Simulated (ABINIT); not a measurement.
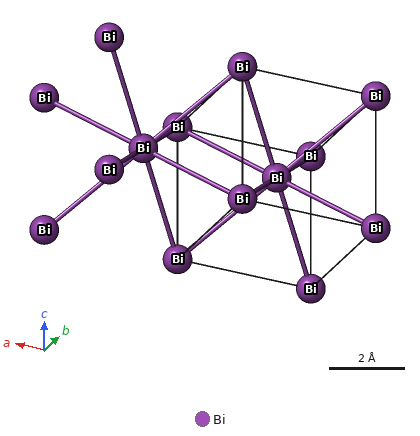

The structure as given in the input (ball-and-stick view of the cell 2 times as large as that of the calculation, set on its symmetry axes, repeated 2 × 1 × 1, seen at an oblique angle). Near neighbours in the crystal (not all of them lie inside the picture): Bi has 8 Bi at 3.43 Å.

Band-structure run, with input and output: Bi (part 1 of 4)

Bi (Im-3m, 1 atom in the cell), computed with Kohn-Sham DFT of a periodic cell, rPW86PBE, spin-orbit coupling, JTH PAW PBE v2.0, no spin polarisation (ABINIT 10.8.3).

The structure derives from a Materials Project entry.

## Input
```
# Datasets: ground state, then fixed potential
ndtset 2

# Pseudopotentials
pp_dirpath "./"
pseudos "Bi.GGA_PBE-JTH.xml"

# Structure
acell 3.4319383527 3.4319383527 3.4319383527 Angstrom
rprim
    -0.5773502692     0.5773502692     0.5773502692
     0.5773502692    -0.5773502692     0.5773502692
     0.5773502692     0.5773502692    -0.5773502692
ntypat 1
znucl 83
natom 1
typat 1
xcart
     0.0000000000     0.0000000000     0.0000000000

# Plane-wave basis
ecut 15.0
pawecutdg 30.0

# Exchange and correlation
ixc -144130

# Bands and occupations
occopt 3
tsmear 0.00183747

# Spin
nspinor 2
nspden 1
pawspnorb 1

# SCF cycle
nstep 100

# Output
iomode 3
prtwf 0
prteig 0
prtebands 0
enunit 1
prtden1 1

# Dataset 1
kptopt1 4
ngkpt1 9 9 9
nshiftk1 1
shiftk1 0.0 0.0 0.0
nband1 24
tolvrs1 1.0e-9

# Dataset 2: bands along G-H-N-G-P-H
iscf2 -2
getden2 1
nband2 32
nbdbuf2 2
tolwfr2 1.0e-12
kptopt2 -5
ndivsm2 5
prteig2 1
prtvol2 -3
kptbounds2
     0.0000000000     0.0000000000     0.0000000000
     0.5000000000    -0.5000000000     0.5000000000
     0.0000000000     0.0000000000     0.5000000000
     0.0000000000     0.0000000000     0.0000000000
     0.2500000000     0.2500000000     0.2500000000
     0.5000000000    -0.5000000000     0.5000000000
```

Machine: 1 thread of Arm Neoverse V2, 24 GiB of memory available, shared host.

Launch command:
```bash
abinit run.abi > log 2>&1
```

## Log
```
.Version 10.8.3 of ABINIT
 DATASET    1 : space group I4 3 2 (#211); Bravais cI (body-center cubic)
================================================================================
 Values of the parameters that define the memory need for DATASET  1.
     intxc =       0    ionmov =       0      iscf =      17    lmnmax =      18
     lnmax =       6     mgfft =      24  mpssoang =       3    mqgrid =    3001
     natom =       1  nloc_mem =       2    nspden =       1   nspinor =       2
    nsppol =       1      nsym =      24    n1xccc =       1    ntypat =       1
    occopt =       3   xclevel =       2
       mpw =         603          nfft =       13824          nkpt =          39
 PAW method is used; the additional fine FFT grid is defined by:
   mgfftf=        32    nfftf =     32768
================================================================================
================================================================================

 DATASET    2 : space group I4 3 2 (#211); Bravais cI (body-center cubic)
================================================================================
 Values of the parameters that define the memory need for DATASET  2.
     intxc =       0    ionmov =       0      iscf =      -2    lmnmax =      18
     lnmax =       6     mgfft =      24  mpssoang =       3    mqgrid =    3001
     natom =       1  nloc_mem =       2    nspden =       1   nspinor =       2
    nsppol =       1      nsym =      24    n1xccc =       1    ntypat =       1
    occopt =       3   xclevel =       2
       mpw =         603          nfft =       13824          nkpt =          30
 PAW method is used; the additional fine FFT grid is defined by:
   mgfftf=        32    nfftf =     32768
================================================================================
================================================================================

--------------------------------------------------------------------------------
------------- Echo of variables that govern the present computation ------------
--------------------------------------------------------------------------------
 -outvars: echo values of preprocessed input variables --------
            acell      6.4854235676E+00  6.4854235676E+00  6.4854235676E+00 Bohr
              amu      2.08980370E+02
             ecut      1.50000000E+01 Hartree
           enunit           1
           getden1          0
           getden2          1
             iscf1         17
             iscf2         -2
              ixc     -144130
           jdtset        1    2
           kptopt1          4
           kptopt2         -5
         kptrlatt        9    0    0      0    9    0      0    0    9
          kptrlen1     5.83688121E+01
          kptrlen2     3.00000000E+01
            natom           1
            nband1         24
            nband2         32
           nbdbuf1          0
           nbdbuf2          2
           ndtset           2
           ndivsm1          0
           ndivsm2          5
            ngfft          24      24      24
          ngfftdg          32      32      32
             nkpt1         39
             nkpt2         30
          nspinor           2
            nstep         100
             nsym          24
           ntypat           1
           occopt           3
        pawcpxocc           2
        pawecutdg      3.00000000E+01 Hartree
        pawspnorb           1
         pawxcdev           0
        prtebands           0
           prteig1          0
           prteig2          1
           prtvol1          0
           prtvol2         -3
            prtwf           0
            rprim     -5.7735026920E-01  5.7735026920E-01  5.7735026920E-01
                       5.7735026920E-01 -5.7735026920E-01  5.7735026920E-01
                       5.7735026920E-01  5.7735026920E-01 -5.7735026920E-01
           shiftk1     0.00000000E+00  0.00000000E+00  0.00000000E+00
           shiftk2     5.00000000E-01  5.00000000E-01  5.00000000E-01
          spgroup         211
           tolvrs1     1.00000000E-09
           tolvrs2     0.00000000E+00
           tolwfr1     0.00000000E+00
           tolwfr2     1.00000000E-12
           tsmear      1.83747000E-03 Hartree
            typat      1
           useylm           1
            znucl       83.00000

================================================================================

 chkinp: Checking input parameters for consistency, jdtset=   1.

 chkinp: Checking input parameters for consistency, jdtset=   2.

================================================================================
== DATASET  1 ==================================================================

--- !DatasetInfo
iteration_state: {dtset: 1, }
dimensions: {natom: 1, nkpt: 39, mband: 24, nsppol: 1, nspinor: 2, nspden: 1, mpw: 603, }
cutoff_energies: {ecut:  15.0, pawecutdg:  30.0, }
electrons: {nelect:   1.50000000E+01, charge:   0.00000000E+00, occopt:   3.00000000E+00, tsmear:   1.83747000E-03, }
meta: {optdriver: 0, ionmov: 0, optcell: 0, iscf: 17, paral_kgb: 0, }
...

 Real(R)+Recip(G) space primitive vectors, cartesian coordinates (Bohr,Bohr^-1):
 R(1)= -3.7443610  3.7443610  3.7443610  G(1)=  0.0000000  0.1335341  0.1335341
 R(2)=  3.7443610 -3.7443610  3.7443610  G(2)=  0.1335341  0.0000000  0.1335341
 R(3)=  3.7443610  3.7443610 -3.7443610  G(3)=  0.1335341  0.1335341  0.0000000
 Unit cell volume ucvol=  2.0998736E+02 bohr^3
 Angles (23,13,12)=  1.09471221E+02  1.09471221E+02  1.09471221E+02 degrees

 Coarse grid specifications (used for wave-functions):

 getcut: wavevector=  0.0000  0.0000  0.0000  ngfft=  24  24  24
         ecut(hartree)=     15.000   => boxcut(ratio)=   2.12257

 Fine grid specifications (used for densities):

 getcut: wavevector=  0.0000  0.0000  0.0000  ngfft=  32  32  32
         ecut(hartree)=     30.000   => boxcut(ratio)=   2.00313

--- Pseudopotential description ------------------------------------------------
- pspini: atom type   1  psp file is ./Bi.GGA_PBE-JTH.xml
 Pseudopotential format is: paw10
 basis_size (lnmax)=  6 (lmn_size= 18), orbitals=   0   0   1   1   2   2
 Spheres core radius: rc_sph= 2.41230754
 Shapefunction is BESSEL type: shapef(r,l)=aa(1,l)*jl(q(1,l)*r)+aa(2,l)*jl(q(2,l)*r)
 Radius for shape functions =  2.20555141
 Compensation charge density is not taken into account in XC energy/potential

   4.19464370E+02                                ecore*ucvol(ha*bohr**3)
--------------------------------------------------------------------------------

================================================================================

--- !BeginCycle
iteration_state: {dtset: 1, }
solver: {iscf: 17, nstep: 100, nline: 4, wfoptalg: 10, }
tolerances: {tolvrs: 1.00E-09, }
...

     iter   Etot(hartree)      deltaE(h)  residm     nres2
 ETOT  1  -71.455505918503    -7.146E+01 1.783E+00 2.095E-01
 ETOT  2  -72.100236670518    -6.447E-01 1.325E-01 2.259E-01
 ETOT  3  -72.101323207856    -1.087E-03 6.942E-02 7.660E-02
 ETOT  4  -72.101020308572     3.029E-04 1.751E-02 2.100E-02
 ETOT  5  -72.100955931943     6.438E-05 8.682E-03 1.709E-03
 ETOT  6  -72.100952984944     2.947E-06 7.274E-03 9.737E-06
 ETOT  7  -72.100953418396    -4.335E-07 6.705E-03 3.613E-06
 ETOT  8  -72.100953437722    -1.933E-08 5.650E-03 1.031E-06
 ETOT  9  -72.100953442331    -4.610E-09 3.655E-03 4.665E-08
 ETOT 10  -72.100953442931    -5.991E-10 2.090E-03 1.779E-08
 ETOT 11  -72.100953442564     3.669E-10 2.131E-03 1.372E-09
 ETOT 12  -72.100953442496     6.769E-11 1.068E-03 6.098E-11

 At SCF step   12       nres2   =  6.10E-11 < tolvrs=  1.00E-09 =>converged.

 Cartesian components of stress tensor (hartree/bohr^3)
  sigma(1 1)= -1.46120862E-04  sigma(3 2)=  0.00000000E+00
  sigma(2 2)= -1.46120862E-04  sigma(3 1)=  0.00000000E+00
  sigma(3 3)= -1.46120862E-04  sigma(2 1)=  0.00000000E+00

--- !ResultsGS
iteration_state: {dtset: 1, }
comment   : Summary of ground state results
lattice_vectors:
- [ -3.7443610,   3.7443610,   3.7443610, ]
- [  3.7443610,  -3.7443610,   3.7443610, ]
- [  3.7443610,   3.7443610,  -3.7443610, ]
lattice_lengths: [   6.48542,    6.48542,    6.48542, ]
lattice_angles: [109.471, 109.471, 109.471, ] # degrees, (23, 13, 12)
lattice_volume:   2.0998736E+02
convergence: {deltae:  6.769E-11, res2:  6.098E-11, residm:  1.068E-03, diffor: null, }
etotal    :  -7.21009534E+01
entropy   :   0.00000000E+00
fermie    :   2.87784757E-01
cartesian_stress_tensor: # hartree/bohr^3
- [ -1.46120862E-04,   0.00000000E+00,   0.00000000E+00, ]
- [  0.00000000E+00,  -1.46120862E-04,   0.00000000E+00, ]
- [  0.00000000E+00,   0.00000000E+00,  -1.46120862E-04, ]
pressure_GPa:   4.2990E+00
xred      :
- [  0.0000E+00,   0.0000E+00,   0.0000E+00, Bi]
cartesian_forces: # hartree/bohr
- [ -0.00000000E+00,  -0.00000000E+00,  -0.00000000E+00, ]
force_length_stats: {min:   0.00000000E+00, max:   0.00000000E+00, mean:   0.00000000E+00, }
...

 Integrated electronic density in atomic spheres:
 ------------------------------------------------
 Atom  Sphere_radius  Integrated_density
    1        2.41231         12.21267131

================================================================================

 ----iterations are completed or convergence reached----

 Mean square residual over all n,k,spin=   66.357E-07; max=  10.681E-04
 reduced coordinates (array xred) for    1 atoms
       0.000000000000      0.000000000000      0.000000000000
 rms dE/dt=  0.0000E+00; max dE/dt=  0.0000E+00; dE/dt below (all hartree)
    1       0.000000000000      0.000000000000      0.000000000000

 cartesian coordinates (angstrom) at end:
    1      0.00000000000000     0.00000000000000     0.00000000000000

 cartesian forces (hartree/bohr) at end:
    1     -0.00000000000000    -0.00000000000000    -0.00000000000000
 frms,max,avg= 0.0000000E+00 0.0000000E+00   0.000E+00  0.000E+00  0.000E+00 h/b

 cartesian forces (eV/Angstrom) at end:
    1     -0.00000000000000    -0.00000000000000    -0.00000000000000
 frms,max,avg= 0.0000000E+00 0.0000000E+00   0.000E+00  0.000E+00  0.000E+00 e/A
 length scales=  6.485423567602  6.485423567602  6.485423567602 bohr
              =  3.431938352700  3.431938352700  3.431938352700 angstroms
 Fermi (or HOMO) energy (eV) =   7.83102   Average Vxc (eV)=  -9.31322
 Eigenvalues (   eV  ) for nkpt=  39  k points:
 kpt#   1, nband= 24, wtk=  0.00137, kpt=  0.0000  0.0000  0.0000 (reduced coord)
 -16.40377  -16.40377  -16.40377  -16.40377  -13.51042  -13.51042  -13.41807  -13.41807
 -13.41807  -13.41807   -5.38825   -5.38825   10.59013   10.59013   14.17305   14.17305
  14.17305   14.17305   17.44556   17.44556   18.75723   18.75723   18.75723   18.75723
 prteigrs : prtvol=0 or 1, do not print more k-points.

--- !EnergyTerms
iteration_state     : {dtset: 1, }
comment             : Components of total free energy in Hartree
kinetic             :  4.81453809855689E+00
hartree             :  1.76271885272955E+01
xc                  : -2.60064122144421E+00
Ewald energy        : -5.46707112920566E+01
psp_core            :  1.99756965260784E+00
local_psp           : -5.91458236703778E+01
PAW spherical_terms :  1.98770664203321E+01
internal            : -7.21008134850863E+01
'-kT*entropy'       : -1.42268107494459E-04
total_energy        : -7.21009557531938E+01
total_energy_eV     : -1.96196695570454E+03
...

--- !EnergyTermsDC
iteration_state     : {dtset: 1, }
comment             : '"Double-counting" decomposition of free energy'
band_energy         : -4.95473557343619E+00
Ewald energy        : -5.46707112920566E+01
psp_core            :  1.99756965260784E+00
xc_dc               : -1.73170846145264E+01
PAW spherical_terms :  2.84415065302288E+00
internal            : -7.21008111743885E+01
'-kT*entropy'       : -1.42268107494459E-04
total_energy_dc     : -7.21009534424960E+01
total_energy_dc_eV  : -1.96196689282725E+03
...

--- !EnergyTermsWithPAWCore
iteration_state     : {dtset: 1, }
comment             : 'Components of total free energy, including PAW core contributions'
Total energy        : -2.15340344052054E+04
Total energy DC     : -2.15340344028947E+04
Total energy (eV)   : -5.85970927634288E+05
Total energy DC (eV): -5.85970927571410E+05
...

 Cartesian components of stress tensor (hartree/bohr^3)
  sigma(1 1)= -1.46120862E-04  sigma(3 2)=  0.00000000E+00
  sigma(2 2)= -1.46120862E-04  sigma(3 1)=  0.00000000E+00
  sigma(3 3)= -1.46120862E-04  sigma(2 1)=  0.00000000E+00

-Cartesian components of stress tensor (GPa)         [Pressure=  4.2990E+00 GPa]
- sigma(1 1)= -4.29902417E+00  sigma(3 2)=  0.00000000E+00
- sigma(2 2)= -4.29902417E+00  sigma(3 1)=  0.00000000E+00
- sigma(3 3)= -4.29902417E+00  sigma(2 1)=  0.00000000E+00

================================================================================
== DATASET  2 ==================================================================

--- !DatasetInfo
iteration_state: {dtset: 2, }
dimensions: {natom: 1, nkpt: 30, mband: 32, nsppol: 1, nspinor: 2, nspden: 1, mpw: 603, }
cutoff_energies: {ecut:  15.0, pawecutdg:  30.0, }
electrons: {nelect:   1.50000000E+01, charge:   0.00000000E+00, occopt:   3.00000000E+00, tsmear:   1.83747000E-03, }
meta: {optdriver: 0, ionmov: 0, optcell: 0, iscf: -2, paral_kgb: 0, }
...

 mkfilename : getden/=0, take file _DEN from output of DATASET   1.

 Real(R)+Recip(G) space primitive vectors, cartesian coordinates (Bohr,Bohr^-1):
 R(1)= -3.7443610  3.7443610  3.7443610  G(1)=  0.0000000  0.1335341  0.1335341
 R(2)=  3.7443610 -3.7443610  3.7443610  G(2)=  0.1335341  0.0000000  0.1335341
 R(3)=  3.7443610  3.7443610 -3.7443610  G(3)=  0.1335341  0.1335341  0.0000000
 Unit cell volume ucvol=  2.0998736E+02 bohr^3
 Angles (23,13,12)=  1.09471221E+02  1.09471221E+02  1.09471221E+02 degrees

 Coarse grid specifications (used for wave-functions):

 getcut: wavevector=  0.0000  0.0000  0.0000  ngfft=  24  24  24
         ecut(hartree)=     15.000   => boxcut(ratio)=   2.12257

 Fine grid specifications (used for densities):

 getcut: wavevector=  0.0000  0.0000  0.0000  ngfft=  32  32  32
         ecut(hartree)=     30.000   => boxcut(ratio)=   2.00313
--------------------------------------------------------------------------------
```

Time and hardware: the rPW86PBE band structure with spin-orbit coupling behind this took 63 s (wall time) on one thread of Arm Neoverse V2. The machine was shared with other jobs.
